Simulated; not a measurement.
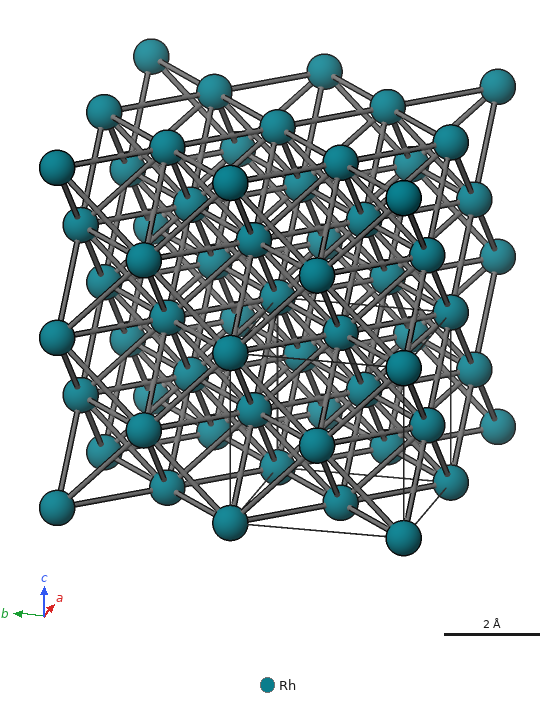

Figure 1. The structure as given in the input (ball-and-stick view of the cell 4 times as large as that of the calculation, set on its symmetry axes, repeated 2 × 2 × 2, seen at an oblique angle). Near neighbours in the crystal (not all of them lie inside the picture): Rh has 12 Rh at 2.68 Å.

**Single-point calculation, with input and output: Rh**

- system: Rh (Fm-3m, 1 atom in the cell)
- method: DFT PBE, scalar-relativistic, plane waves, PAW, no spin polarisation

The structure derives from an entry of the Crystallography Open Database.

**Input file**
```yaml
crystal:
  lattice:
    - [0.0, 1.89785, 1.89785]
    - [1.89785, 0.0, 1.89785]
    - [1.89785, 1.89785, 0.0]
  atoms:
    - { symbol: Rh, position: [0.0, 0.0, 0.0] }
basis:
  ecutwfc: 420
kpoints:
  mp_grid: { grid: [8, 8, 8] }
hamiltonian:
  xc: pbe
scf:
  occupations: { method: gaussian, width: 0.1 }
output:
  forces: true
  stress: true
  eigenvalues: true
```

Command:
```bash
dft run input.yaml --threads 2 --pin off --max-ram 5120MiB --backend cpu --events-out ev --progress --plain --runs-dir out
```

**Output**
```
Engine: dft, aarch64-unknown-linux-gnu
Pseudopotentials: kind: paw
Pseudopotential: Rh, paw, valence charge 17, recommended cutoff 420 eV (normal), Rh.paw
Functional definition: PBE
  parameter kappa = 0.804
  parameter beta = 0.06672455060314922
  exchange = pbe_x(kappa = kappa, mu = beta*pi^2/3)
  correlation = pbe_c(beta = beta)
Crystal: 1 atoms, lattice volume = 13.671 Å³
Basis set: ecut = 420 eV, 283 PW (Γ), exchange–correlation on 36×36×36 points (8 copies of the dense FFT grid, shifted against one another)
Bands: 13, of which v1, the nominal top of the filled ones, is band 9 counted from 1 (8 counted from 0)
Symmetry: 48 space group operations
Space group: Fm-3m (ITA 225), of the structure as read, at distance tolerance 2.4e-5 Å
k-points: 29 of 512
Non-local potential: Rh, projectors of the file, l = 0: 3, l = 1: 2, l = 2: 2, l = 3: 1
PAW form: soft (Blöchl's): semilocal exchange-correlation on the pseudo side does not see the compensation charge
PAW one-centre angular grid: Rh, 590 points (default); XC on 64 Gauss nodes
Initial density: superposition of atomic densities (neutral atoms: chi_scale 0, normalization atom), corrected by the library's trained network
Initial wavefunctions: pseudopotential atomic-orbital guess
Functional: x = pbe(κ = 0.804, μ = 0.2195149727645171), c = pbe(β = 0.06672455060314922)
SCF iter   1: F=—  HF=-6402.852592 eV  |F-HF|=—  |Δ(HF+E_count)|=         —  Δρ=7.40e-3  dr2=2.42e-3  ethr=1.77e-3  ⟨swp⟩=4.9  Hψ=2056  notcnv=0
preconditioner: auto → none  [metal: Δε(μ)=0.090 eV  Ē_g=14.108 eV  σ=0.100 eV  W_gap=0.46  n_scr=0 (ndim 8)  ℏωp=30.1 eV  f_vac=0.000  D(μ)=1.88/eV (n_scr^D=26)]
SCF iter   2: F=—  HF=-6402.852407 eV  |F-HF|=—  |Δ(HF+E_count)|=   1.85e-4  Δρ=3.35e-3  dr2=3.07e-4  ethr=1.42e-5  ⟨swp⟩=2.4  Hψ=777  notcnv=0
SCF iter   3: F=—  HF=-6402.852392 eV  |F-HF|=—  |Δ(HF+E_count)|=   1.50e-5  Δρ=1.66e-3  dr2=5.45e-5  ethr=1.80e-6  ⟨swp⟩=2.7  Hψ=579  notcnv=0
SCF iter   4: F=—  HF=-6402.852408 eV  |F-HF|=—  |Δ(HF+E_count)|=   1.56e-5  Δρ=6.88e-4  dr2=9.90e-6  ethr=3.20e-7  ⟨swp⟩=1.0  Hψ=366  notcnv=0
SCF iter   5: F=—  HF=-6402.852411 eV  |F-HF|=—  |Δ(HF+E_count)|=   2.81e-6  Δρ=1.37e-4  dr2=4.22e-7  ethr=5.82e-8  ⟨swp⟩=1.9  Hψ=598  notcnv=0
SCF iter   6: F=-6402.852411 eV  HF=-6402.852411 eV  |F-HF|=3.22e-10  |Δ(HF+E_count)|=   1.17e-7  Δρ=1.35e-5  dr2=4.06e-9  ethr=5.88e-10  ⟨swp⟩=5.4  Hψ=1734  notcnv=0
SCF 1 converged in 6 iterations: F = -6402.852411 eV  dr2 = 4.06e-9
  greatest PAW one-centre occupation: 1.000 electrons in one spin orbital (limit 2), on the Rh atom at site 0 (counted from 0), in its partial waves of l = 0
SCF converged after 6 iterations
Free energy (F): -6402.852411 eV
Harris-Foulkes:  -6402.852411 eV  (|F-HF|=3.22e-10)
Internal energy: -6402.842954 eV  (E = F + TS)
E sigma→0 (E₀):  -6402.847682 eV
Entropy (-TS):   -0.009457 eV (-9.457 meV/atom)
Fermi energy:    22.593533 eV
--- Per-component energies (eV) ---
  E_band       = -82.295448
  E_kinetic    = 573.988610
  E_local      = -1557.240784  (includes V_loc(G=0)·N_el)
  E_nonlocal   = 354.741692
  E_hartree    = 548.171191
  E_xc         = -222.144338
  E_vxc        = -278.905870  (∫ρ·V_xc dr)
  E_paw        = -3587.003964  (= ΣΔE_a)
  E_vpaw       = -271.221846  (= ΣTr[D̂ρ^β])
  E_aug_tail   = 0.000839  (compensation charges beyond the density's cutoff)
  E_ewald      = -2513.356200
  E_smearing   = -0.009457  (= −TS)
  E_closure    = -0.000000  (closes the sum)
  Σ components = -6402.852411   (vs F -6402.852411, Δ=0.00e0)
--- Forces (eV/Å), atoms counted from 1 ---
  atom   1  Rh    -0.00000000     0.00000000    -0.00000000
  max |Σ_I F_I| component: 1.95e-32 eV/Å
--- Stress (GPa, compression-positive) ---
        8.279352       0.000000       0.000000
       -0.000000       8.279352      -0.000000
        0.000000       0.000000       8.279352
  P = ⅓ Tr σ = 8.2794 GPa (82.794 kbar)
--- Band table (eV; the first three rows and the last of 29) ---
  k-point 0: bands = ["-56.3030", "-23.7668", "-23.7668", "-23.7668", "14.5520", "19.4668", "19.4668", "19.4668", "21.5817", "21.5817", "38.3436", "43.7199", "43.7199"]
  k-point 1: bands = ["-56.2861", "-23.8798", "-23.7820", "-23.7820", "15.1580", "19.2310", "19.6843", "19.6843", "21.4814", "21.4814", "39.1597", "41.2894", "44.6137"]
  k-point 2: bands = ["-56.2451", "-24.1480", "-23.8188", "-23.8188", "16.3487", "19.3394", "19.8327", "19.8327", "21.7464", "21.7464", "37.6347", "39.9482", "46.7712"]
  k-point 28: bands = ["-56.1485", "-24.2598", "-24.2598", "-24.0498", "17.5087", "18.7360", "18.7360", "21.3653", "23.5833", "32.2294", "32.2294", "33.8499", "35.2758"]
```

**Results in brief**

- outcome: converged
- space group (tolerance 0.01 Å): Fm-3m (225)
- electrons treated: 17
- free energy: −6402.8524 eV
- Fermi energy: 22.594 eV
- gap on the k-point mesh: none (metallic)
- pressure: 8.28 GPa
- largest force (length of the vector): under 0.001 eV/Å
- hardware: 2 threads of Arm Neoverse V2, 24 GiB of memory available, shared host
- peak memory: 0.24 GiB

The cell is under a pressure of 8.3 GPa at this level, so it is not at its equilibrium volume.

The PBE single point behind this took 0.28 s on 2 threads of Arm Neoverse V2. The machine was shared, and the program was a development build.
